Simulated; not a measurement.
# Charge state 0 of O_i (6-fold void) in ZrO2 (P2_1/c)

How does the lattice of ZrO2 (P2_1/c) respond to O_i (6-fold void) at charge 0, and which states lie at the filling edge? The model is a cell of 96 host atoms with 1 O put in.

Method: plane-wave PAW DFT, r2SCAN; relaxation and single points of a defect supercell.

## 1. Starting point

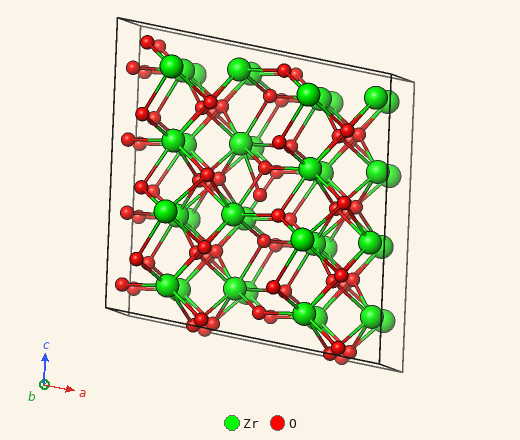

The starting structure, seen slightly off an axis (zirconium green, oxygen red). Some periodic images of atoms are drawn too.

The cell holds 97 atoms: 32 Zr and 65 O. Its edges and angles: a = 10.304 Å, b = 10.454 Å, c = 10.658 Å, α = 90.0°, β = 99.4°, γ = 90.0°. It derives from ZrO2 (space group P2_1/c). Nearest the centre at fractional (0.435, 0.018, 0.234): O97 at 0.00 Å, Zr25 at 2.03 Å, O54 at 2.03 Å, O36 at 2.03 Å, O9 at 2.03 Å, O35 at 2.17 Å, O53 at 2.21 Å, O32 at 2.62 Å.

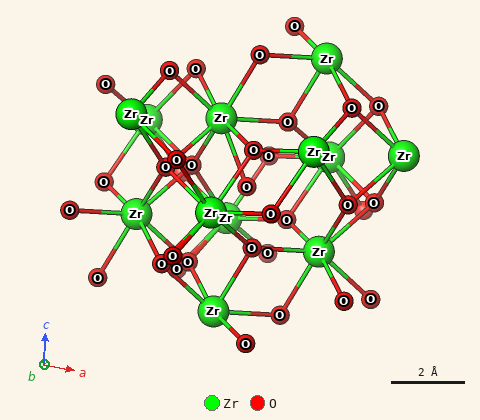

The atoms within 5 Å of the centre.

Known beforehand: the electronic dielectric constant, principal values (4.99, 5.46, 5.48), and the static one, principal values (17.55, 22.75, 24.92), computed on the host (DFPT, PBEsol, on the r2SCAN cell), and a cell off the functional's own equilibrium shifts the ionic part.

The cell's shortest repeat is 10.3 Å.

## 2. Relaxation, r2SCAN

Each atom starts 0.05 Å or so off its site in a random direction. Forces are taken at one point at (¼, ¼, ¼).

Input file q0.relax/input.yaml:

```yaml
crystal:
  lattice:
    - [10.30448712, 0.0, 0.00352834]
    - [0.0, 10.45403705, 0.0]
    - [-1.74354127, 0.0, 10.51483505]
  atoms:
    - { symbol: Zr, position: [0.36192815, 0.47894413, 0.39512011] }
    - { symbol: Zr, position: [0.36192815, 0.27105587, 0.14512011] }
    - { symbol: Zr, position: [0.13807185, 0.22894413, 0.35487989] }
    - { symbol: Zr, position: [0.13807185, 0.02105587, 0.10487989] }
    - { symbol: O, position: [0.0346024, 0.08315554, 0.42201239] }
    - { symbol: O, position: [0.0346024, 0.16684446, 0.17201239] }
    - { symbol: O, position: [0.27519842, 0.12868602, 0.01104655] }
    - { symbol: O, position: [0.22480158, 0.37868602, 0.23895345] }
    - { symbol: O, position: [0.27519842, 0.12131398, 0.26104655] }
[... 1 atom line left out ...]
    - { symbol: O, position: [0.4653976, 0.33315554, 0.32798761] }
    - { symbol: O, position: [0.4653976, 0.41684446, 0.07798761] }
[... 4 atom lines left out ...]
    - { symbol: O, position: [0.0346024, 0.08315554, 0.92201239] }
[... 1 atom line left out ...]
    - { symbol: O, position: [0.27519842, 0.12868602, 0.51104655] }
[... 2 atom lines left out ...]
    - { symbol: O, position: [0.22480158, 0.37131398, 0.98895345] }
[... 2 atom lines left out ...]
    - { symbol: Zr, position: [0.36192815, 0.97894413, 0.39512011] }
    - { symbol: Zr, position: [0.36192815, 0.77105587, 0.14512011] }
    - { symbol: Zr, position: [0.13807185, 0.72894413, 0.35487989] }
[... 3 atom lines left out ...]
    - { symbol: O, position: [0.27519842, 0.62868602, 0.01104655] }
    - { symbol: O, position: [0.22480158, 0.87868602, 0.23895345] }
    - { symbol: O, position: [0.27519842, 0.62131398, 0.26104655] }
    - { symbol: O, position: [0.22480158, 0.87131398, 0.48895345] }
    - { symbol: O, position: [0.4653976, 0.83315554, 0.32798761] }
    - { symbol: O, position: [0.4653976, 0.91684446, 0.07798761] }
    - { symbol: Zr, position: [0.36192815, 0.97894413, 0.89512011] }
[... 8 atom lines left out ...]
    - { symbol: O, position: [0.22480158, 0.87131398, 0.98895345] }
    - { symbol: O, position: [0.4653976, 0.83315554, 0.82798761] }
    - { symbol: O, position: [0.4653976, 0.91684446, 0.57798761] }
[... 2 atom lines left out ...]
    - { symbol: Zr, position: [0.63807185, 0.22894413, 0.35487989] }
    - { symbol: Zr, position: [0.63807185, 0.02105587, 0.10487989] }
    - { symbol: O, position: [0.5346024, 0.08315554, 0.42201239] }
    - { symbol: O, position: [0.5346024, 0.16684446, 0.17201239] }
    - { symbol: O, position: [0.77519842, 0.12868602, 0.01104655] }
    - { symbol: O, position: [0.72480158, 0.37868602, 0.23895345] }
    - { symbol: O, position: [0.77519842, 0.12131398, 0.26104655] }
[... 6 atom lines left out ...]
    - { symbol: Zr, position: [0.63807185, 0.02105587, 0.60487989] }
    - { symbol: O, position: [0.5346024, 0.08315554, 0.92201239] }
    - { symbol: O, position: [0.5346024, 0.16684446, 0.67201239] }
    - { symbol: O, position: [0.77519842, 0.12868602, 0.51104655] }
[... 5 atom lines left out ...]
    - { symbol: Zr, position: [0.86192815, 0.97894413, 0.39512011] }
[... 1 atom line left out ...]
    - { symbol: Zr, position: [0.63807185, 0.72894413, 0.35487989] }
[... 2 atom lines left out ...]
    - { symbol: O, position: [0.5346024, 0.66684446, 0.17201239] }
[... 1 atom line left out ...]
    - { symbol: O, position: [0.72480158, 0.87868602, 0.23895345] }
[... 1 atom line left out ...]
    - { symbol: O, position: [0.72480158, 0.87131398, 0.48895345] }
[... 1 atom line left out ...]
    - { symbol: O, position: [0.9653976, 0.91684446, 0.07798761] }
[... 9 atom lines left out ...]
    - { symbol: O, position: [0.72480158, 0.87131398, 0.98895345] }
[... 2 atom lines left out ...]
    - { symbol: O, position: [0.435378, 0.017799, 0.233722] }
  host:
    repeats: [2, 2, 2]
    atoms:
      - { symbol: Zr, position: [0.7238563, 0.95788826, 0.79024022] }
      - { symbol: Zr, position: [0.7238563, 0.54211174, 0.29024022] }
      # ... 10 more atoms of the perfect host
basis:
  ecutwfc: 500
  xc_grid: 2
hamiltonian:
  xc: r2scan
  pseudopotentials: { kind: paw, paw: { folder: soft_1 } }
kpoints:
  mp_grid: { grid: [1, 1, 1], shift: [0.25, 0.25, 0.25] }
scf:
  occupations: { method: fixed }
  max_iter: 80
output:
  forces: true
  charged_corrections:
    epsilon: [[5.41, 0.0, 0.17], [0.0, 5.46, 0.0], [0.17, 0.0, 5.06]]
    static_epsilon: [[24.57, 0.0, 1.56], [0.0, 22.75, 0.0], [1.56, 0.0, 17.9]]
    defect_position: [0.435378, 0.017799, 0.233722]
relax:
  f_tol: 0.02
  max_steps: 80
  random_displacement: { amplitude: 0.05, seed: 7794 }
checkpoint:
  write: "../q0.relax.run"
  compress: false
  write_wavefunctions: true
  write_every: 100000
```

On the command line:

```bash
dft run input.yaml --threads 6 --pin off --max-ram 37683MiB --backend cuda --events-out ev --progress --plain --runs-dir out
```

Numbers of over 12 decimals in the logs are rounded to 6 here.

What it wrote:

```text
[... repeated set-up lines and file paths are left out, and long positions are rounded to six places ...]
Engine: dft, x86_64-unknown-linux-gnu
Pseudopotentials: kind: paw
Pseudopotential: Zr, paw, valence charge 12, recommended cutoff 500 eV (meta_gga), soft_1/Zr.paw
Pseudopotential: O, paw, valence charge 6, recommended cutoff 500 eV (meta_gga), soft_1/O.paw
Functional definition: r2SCAN
  parameter k0 = 0.174
  parameter k1 = 0.065
  parameter a1 = 4.9479
  exchange = r2scan_x(k0 = k0, k1 = k1, a1 = a1)
  correlation = r2scan_c
device memory: the entry about to start is reckoned to put 6.4 GiB on a device that reports 78.6 GiB free
GPU FFT provider: cuFFT
GPU libraries: cuBLAS 13.8.2, cuFFT 12.4.0, cuSOLVER 12.3.4
Crystal: 97 atoms, lattice volume = 1132.759 Å³
Basis set: ecut = 500 eV, 28759 PW (Γ), exchange–correlation on 160×160×160 points (8 copies of the dense FFT grid, shifted against one another)
Bands: 484, of which v1, the nominal top of the filled ones, is band 387 counted from 1 (386 counted from 0)
Symmetry: 1 space group operations
k-points: 1
Non-local potential: Zr, projectors of the file, l = 0: 3, l = 1: 2, l = 2: 2, l = 3: 1
Non-local potential: O, projectors of the file, l = 0: 2, l = 1: 2, l = 2: 1
PAW form: soft (Blöchl's): semilocal exchange-correlation on the pseudo side does not see the compensation charge
PAW frozen core: Zr, regenerated for the run's functional (the file was generated under x = pbe(κ = 0.804, μ = 0.219515), c = pbe(β = 0.066725))
PAW frozen core: O, regenerated for the run's functional (the file was generated under x = pbe(κ = 0.804, μ = 0.219515), c = pbe(β = 0.066725))
PAW one-centre angular grid: Zr, 590 points (default); XC on 160 Gauss nodes
PAW one-centre angular grid: O, 302 points (default); XC on 160 Gauss nodes
Initial density: superposition of atomic densities (chi_scale 0.1, normalization cell, long waves kept (reshape's long-wave potential 0.27 eV rms))
Initial wavefunctions: pseudopotential atomic-orbital guess
GPU buffer pool allocated for 512000 grid points (all kernels)
GPU transforms: local potential: pruned to the plane-wave sphere, on 75×80×80; band sums: pruned to the plane-wave sphere, on 80×80×80
Functional: x = r2scan, c = r2scan; τ floored in thin density (d = 2e-4 eV/Å³)
SCF iter   1: F=—  HF=-171381.705559 eV  |F-HF|=—  |Δ(HF+E_count)|=         —  Δρ=6.93e-2  dr2=5.99e1  dr2_τ=8.96e0  ethr=3.10e-3  ⟨swp⟩=5.0  Hψ=1325  notcnv=0  defer=94
preconditioner: auto → Resta (q_TF=auto, 2.561 Å⁻¹)  ε∞=5.1  [insulator: Δε(μ)=0.706 eV  Ē_g=12.332 eV  n_scr=316 (ndim 8)  ℏωp=25.1 eV  f_vac=0.000  ε∞_Penn≈5.1]
SCF iter   2: F=—  HF=-171381.017550 eV  |F-HF|=—  |Δ(HF+E_count)|=   6.88e-1  Δρ=4.04e-2  dr2=1.37e1  dr2_τ=1.92e0  ethr=3.10e-3  ⟨swp⟩=5.0  Hψ=786  notcnv=0  defer=93
SCF iter   3: F=—  HF=-171383.164134 eV  |F-HF|=—  |Δ(HF+E_count)|=    2.15e0  Δρ=2.38e-2  dr2=5.96e0  dr2_τ=4.48e-1  ethr=1.77e-3  ⟨swp⟩=3.0  Hψ=719  notcnv=0  defer=93
SCF iter   4: F=—  HF=-171383.389719 eV  |F-HF|=—  |Δ(HF+E_count)|=   2.26e-1  Δρ=1.46e-2  dr2=2.22e0  dr2_τ=2.41e-1  ethr=7.70e-4  ⟨swp⟩=3.0  Hψ=780  notcnv=0  defer=94
SCF iter   5: F=—  HF=-171383.158683 eV  |F-HF|=—  |Δ(HF+E_count)|=   2.31e-1  Δρ=4.74e-3  dr2=2.46e-1  dr2_τ=2.06e-2  ethr=2.87e-4  ⟨swp⟩=3.0  Hψ=778  notcnv=0  defer=95
SCF iter   6: F=—  HF=-171383.163975 eV  |F-HF|=—  |Δ(HF+E_count)|=   5.29e-3  Δρ=3.11e-3  dr2=8.78e-2  dr2_τ=8.39e-3  ethr=3.18e-5  ⟨swp⟩=3.0  Hψ=654  notcnv=0  defer=95
SCF iter   7: F=—  HF=-171383.167841 eV  |F-HF|=—  |Δ(HF+E_count)|=   3.87e-3  Δρ=1.61e-3  dr2=2.47e-2  dr2_τ=2.36e-3  ethr=1.13e-5  ⟨swp⟩=3.0  Hψ=655  notcnv=0  defer=95
SCF iter   8: F=—  HF=-171383.168566 eV  |F-HF|=—  |Δ(HF+E_count)|=   7.25e-4  Δρ=5.26e-4  dr2=2.61e-3  dr2_τ=3.07e-4  ethr=3.19e-6  ⟨swp⟩=3.0  Hψ=654  notcnv=0  defer=95
SCF iter   9: F=—  HF=-171383.165781 eV  |F-HF|=—  |Δ(HF+E_count)|=   2.78e-3  Δρ=1.92e-4  dr2=3.30e-4  dr2_τ=2.91e-5  ethr=3.37e-7  ⟨swp⟩=2.0  Hψ=680  notcnv=0  defer=94
SCF iter  10: F=—  HF=-171383.165912 eV  |F-HF|=—  |Δ(HF+E_count)|=   1.30e-4  Δρ=9.10e-5  dr2=8.52e-5  dr2_τ=1.02e-5  ethr=4.27e-8  ⟨swp⟩=2.0  Hψ=651  notcnv=0  defer=94
SCF iter  11: F=-171383.165905 eV  HF=-171383.165905 eV  |F-HF|=1.39e-7  |Δ(HF+E_count)|=   6.62e-6  Δρ=3.06e-5  dr2=7.16e-6  dr2_τ=6.09e-7  ethr=1.29e-9  ⟨swp⟩=3.0  Hψ=1645  notcnv=0
SCF 1 converged in 11 iterations: F = -171383.165905 eV  dr2 = 7.16e-6
  greatest PAW one-centre occupation: 1.005 electrons in one spin orbital (limit 2), on the Zr atom at site 24 (counted from 0), in its partial waves of l = 0
relax step   1: F+E_penalty+E_count = -171383.16590480 eV  Δ(F+E_penalty+E_count) = +0.000e0 eV  max|allowed force component| = 2.707e0 eV/Å  Δτ_max = 0.0000 Å  (11 SCF iters, dr2 threshold 1.00e-5 eV, accepted)
[... the SCF cycles and remarks between the steps are left out from here to the last step ...]
relax step   2: F+E_penalty+E_count = -171385.84089474 eV  Δ(F+E_penalty+E_count) = -2.675e0 eV  max|allowed force component| = 1.051e0 eV/Å  Δτ_max = 0.1969 Å  (8 SCF iters, dr2 threshold 1.00e-4 eV, accepted)
relax step   3: F+E_penalty+E_count = -171386.60874875 eV  Δ(F+E_penalty+E_count) = -7.679e-1 eV  max|allowed force component| = 1.836e0 eV/Å  Δτ_max = 0.2000 Å  (8 SCF iters, dr2 threshold 6.90e-5 eV, accepted)
relax step   4: F+E_penalty+E_count = -171387.27581888 eV  Δ(F+E_penalty+E_count) = -6.671e-1 eV  max|allowed force component| = 1.864e0 eV/Å  Δτ_max = 0.1955 Å  (7 SCF iters, dr2 threshold 1.00e-4 eV, accepted)
relax step   5: F+E_penalty+E_count = -171387.72811694 eV  Δ(F+E_penalty+E_count) = -4.523e-1 eV  max|allowed force component| = 1.359e0 eV/Å  Δτ_max = 0.1978 Å  (7 SCF iters, dr2 threshold 1.00e-4 eV, accepted)
relax step   6: F+E_penalty+E_count = -171387.92234642 eV  Δ(F+E_penalty+E_count) = -1.942e-1 eV  max|allowed force component| = 1.278e0 eV/Å  Δτ_max = 0.1862 Å  (6 SCF iters, dr2 threshold 1.00e-4 eV, accepted)
relax step   7: F+E_penalty+E_count = -171388.48067433 eV  Δ(F+E_penalty+E_count) = -5.583e-1 eV  max|allowed force component| = 4.319e-1 eV/Å  Δτ_max = 0.2000 Å  (6 SCF iters, dr2 threshold 1.00e-4 eV, accepted)
relax step   8: F+E_penalty+E_count = -171388.52740918 eV  Δ(F+E_penalty+E_count) = -4.673e-2 eV  max|allowed force component| = 6.781e-1 eV/Å  Δτ_max = 0.2000 Å  (6 SCF iters, dr2 threshold 2.13e-5 eV, accepted)
relax step   9: F+E_penalty+E_count = -171388.65113601 eV  Δ(F+E_penalty+E_count) = -1.237e-1 eV  max|allowed force component| = 9.316e-1 eV/Å  Δτ_max = 0.2000 Å  (6 SCF iters, dr2 threshold 5.25e-5 eV, accepted)
relax step  10: F+E_penalty+E_count = -171388.75787941 eV  Δ(F+E_penalty+E_count) = -1.067e-1 eV  max|allowed force component| = 3.401e-1 eV/Å  Δτ_max = 0.2000 Å  (6 SCF iters, dr2 threshold 1.00e-4 eV, accepted)
relax step  11: F+E_penalty+E_count = -171388.79538702 eV  Δ(F+E_penalty+E_count) = -3.751e-2 eV  max|allowed force component| = 1.951e-1 eV/Å  Δτ_max = 0.0956 Å  (6 SCF iters, dr2 threshold 1.54e-5 eV, accepted)
relax step  12: F+E_penalty+E_count = -171388.79898881 eV  Δ(F+E_penalty+E_count) = -3.602e-3 eV  max|allowed force component| = 4.245e-1 eV/Å  Δτ_max = 0.0949 Å  (7 SCF iters, dr2 threshold 5.07e-6 eV, accepted)
relax step  13: F+E_penalty+E_count = -171388.80664017 eV  Δ(F+E_penalty+E_count) = -7.651e-3 eV  max|allowed force component| = 2.055e-1 eV/Å  Δτ_max = 0.0333 Å  (5 SCF iters, dr2 threshold 5.93e-5 eV, accepted)
relax step  14: F+E_penalty+E_count = -171388.81284634 eV  Δ(F+E_penalty+E_count) = -6.206e-3 eV  max|allowed force component| = 7.344e-2 eV/Å  Δτ_max = 0.0645 Å  (6 SCF iters, dr2 threshold 9.90e-6 eV, accepted)
relax step  15: F+E_penalty+E_count = -171388.81317884 eV  Δ(F+E_penalty+E_count) = -3.325e-4 eV  max|allowed force component| = 7.890e-2 eV/Å  Δτ_max = 0.0108 Å  (7 SCF iters, dr2 threshold 6.89e-7 eV, accepted)
relax step  16: F+E_penalty+E_count = -171388.81404322 eV  Δ(F+E_penalty+E_count) = -8.644e-4 eV  max|allowed force component| = 1.278e-2 eV/Å  Δτ_max = 0.0086 Å  (6 SCF iters, dr2 threshold 7.95e-7 eV, accepted)
iter 1 solved again at ethr=6.07e-11 eV; its pass at ethr=3.10e-3 eV (dr2=4.70e-7 eV) is discarded
SCF iter   1: F=—  HF=-171388.814044 eV  |F-HF|=—  |Δ(HF+E_count)|=         —  Δρ=7.25e-6  dr2=4.70e-7  dr2_τ=6.12e-8  ethr=6.07e-11  ⟨swp⟩=1.0  Hψ=1172  notcnv=0  defer=89
SCF iter   2: F=-171388.814043 eV  HF=-171388.814043 eV  |F-HF|=8.73e-11  |Δ(HF+E_count)|=   8.05e-8  Δρ=1.80e-6  dr2=3.05e-8  dr2_τ=1.41e-8  ethr=1.29e-11  ⟨swp⟩=3.0  Hψ=1723  notcnv=0
SCF 17 converged in 2 iterations: F = -171388.814043 eV  dr2 = 3.05e-8
relax step  17: F+E_penalty+E_count = -171388.81404349 eV  Δ(F+E_penalty+E_count) = -2.737e-7 eV  max|allowed force component| = 1.272e-2 eV/Å  Δτ_max = 0.0000 Å  (2 SCF iters, accepted)
NSCF: frozen V_eff on 1 k-points
the band table was solved once a step of the walk had ended and its energy, with any forces and stress, was formed, with the checks that follow a solve (2510 applications of the Hamiltonian). They found nothing against the state; [...]
iter 1 solved again at ethr=4.01e-12 eV; its pass at ethr=3.10e-3 eV (dr2=3.11e-8 eV) is discarded
SCF iter   1: F=—  HF=-171388.814043 eV  |F-HF|=—  |Δ(HF+E_count)|=         —  Δρ=1.81e-6  dr2=3.06e-8  dr2_τ=1.41e-8  ethr=4.01e-12  ⟨swp⟩=2.0  Hψ=1730  notcnv=0
SCF iter   2: F=-171388.814044 eV  HF=-171388.814043 eV  |F-HF|=4.48e-9  |Δ(HF+E_count)|=   6.29e-9  Δρ=8.71e-7  dr2=7.63e-9  dr2_τ=9.57e-10  ethr=3.96e-12  ⟨swp⟩=4.0  Hψ=1138  notcnv=0
SCF 18 converged in 2 iterations: F = -171388.814044 eV  dr2 = 7.63e-9
NSCF: frozen V_eff on 1 k-points
the band table was solved once a step of the walk had ended and its energy, with any forces and stress, was formed, with the checks that follow a solve (1782 applications of the Hamiltonian). They found nothing against the state; [...]
SCF converged after 2 iterations
Free energy (F): -171388.814044 eV
Harris-Foulkes:  -171388.814043 eV  (|F-HF|=4.48e-9)
Internal energy: -171388.814044 eV  (E = F + TS)
E sigma→0 (E₀):  -171388.814044 eV
Fermi energy:    10.178129 eV
--- Per-component energies (eV) ---
  E_band       = -3592.583076
  E_kinetic    = 21212.833160
  E_local      = -39989.407109  (includes V_loc(G=0)·N_el)
  E_nonlocal   = 5649.002492
  E_hartree    = 13949.261399
  E_xc         = -9459.231719
  E_vxc        = -13218.629478  (∫ρ·V_xc dr)
  E_paw        = -106082.833962  (= ΣΔE_a)
  E_vpaw       = -5952.510519  (= ΣTr[D̂ρ^β])
  E_aug_tail   = 0.017301  (compensation charges beyond the density's cutoff)
  E_vtau       = 807.589257  (kinetic-family band-sum trace: ∫τ·v_τ [+ j·A + Jᵃ·Aᵃ] dr)
  E_ewald      = -56661.107694
  E_core_change = -7.347912  (= ΣΔE_core)
  E_smearing   = -0.000000  (= −TS)
  E_closure    = 0.000000  (closes the sum)
  Σ components = -171388.814044   (vs F -171388.814044, Δ=0.00e0)
--- Forces (eV/Å), atoms counted from 1 ---
  atom   1  Zr     0.00340490     0.00035826    -0.00066388
  atom   2  Zr     0.00188403     0.00797716     0.00141028
  [... 6 atoms left out ...]
  atom   9  O      0.00159811    -0.00542980    -0.00406423
  [... 15 atoms left out ...]
  atom  25  Zr     0.00253579     0.00145989     0.00520438
  atom  26  Zr    -0.00083580    -0.01277307     0.00413864
  [... 5 atoms left out ...]
  atom  32  O      0.00414422     0.00111413    -0.00039650
  [... 2 atoms left out ...]
  atom  35  O     -0.00545405     0.00296399     0.00200457
  atom  36  O      0.00240607     0.00562961    -0.00103673
  [... 15 atoms left out ...]
  atom  52  Zr     0.00083939     0.00491458     0.00404619
  atom  53  O     -0.00315629    -0.00447530    -0.00357737
  atom  54  O      0.00432699    -0.00427299    -0.00124503
  [... 42 atoms left out ...]
  atom  97  O     -0.00225819    -0.00016773    -0.00076394
  max |Σ_I F_I| component: 4.30e-3 eV/Å
--- Band table (eV) ---
  k-point 0: bands = ["-39.1129", "-39.0689", "-39.0372", "-38.9367", [... 476 left out ...] "17.5346", "17.5636", "17.6115", "17.6758"]
--- Relaxed structure (17 steps of the walk, 17 accepted, 0 SCFs on fresh bases) ---
  F+E_penalty+E_count = -171388.81404349 eV   max|allowed force component| = 1.272e-2 eV/Å
  atoms:
    - { symbol: Zr, position: [0.361666, 0.479522, 0.397622] }
    - { symbol: Zr, position: [0.363113, 0.274332, 0.144977] }
    [... 6 atoms left out ...]
    - { symbol: O, position: [0.276385, 0.122595, 0.260477] }
    [... 15 atoms left out ...]
    - { symbol: Zr, position: [0.362378, 0.979303, 0.394701] }
    - { symbol: Zr, position: [0.358470, 0.766496, 0.153370] }
    [... 5 atoms left out ...]
    - { symbol: O, position: [0.221668, 0.878603, 0.242294] }
    [... 2 atoms left out ...]
    - { symbol: O, position: [0.463468, 0.827613, 0.333526] }
    - { symbol: O, position: [0.489561, 0.867078, 0.047783] }
    [... 15 atoms left out ...]
    - { symbol: Zr, position: [0.639927, 0.024637, 0.108028] }
    - { symbol: O, position: [0.535294, 0.083578, 0.419904] }
    - { symbol: O, position: [0.543179, 0.181784, 0.170415] }
    [... 42 atoms left out ...]
    - { symbol: O, position: [0.437653, -0.032741, 0.122367] }
```

Wall time 30 s (1 × NVIDIA H100 80GB HBM3 with 6 threads of AMD EPYC 7R13 (Zen 3), shared host); peak memory 2.2 GiB.

(Continued in part 2 of 2.)

[Logs are printed without paths, hosts, clocks, repeated set-up lines and the standing remarks that a program may print on its own settings, such as how far it seeks lower states.]

[Hosts, paths, dates, database ids (printed as entryN), source tags and the programs' standing remarks are cut or masked in the printed files.]

[A defect's name tells the site on which it was built; relaxed atoms can leave that site.]

[For some hosts the program warned that the k-mesh of the response run may be too coarse for force constants and the static dielectric constant; such warnings are not shown here.]
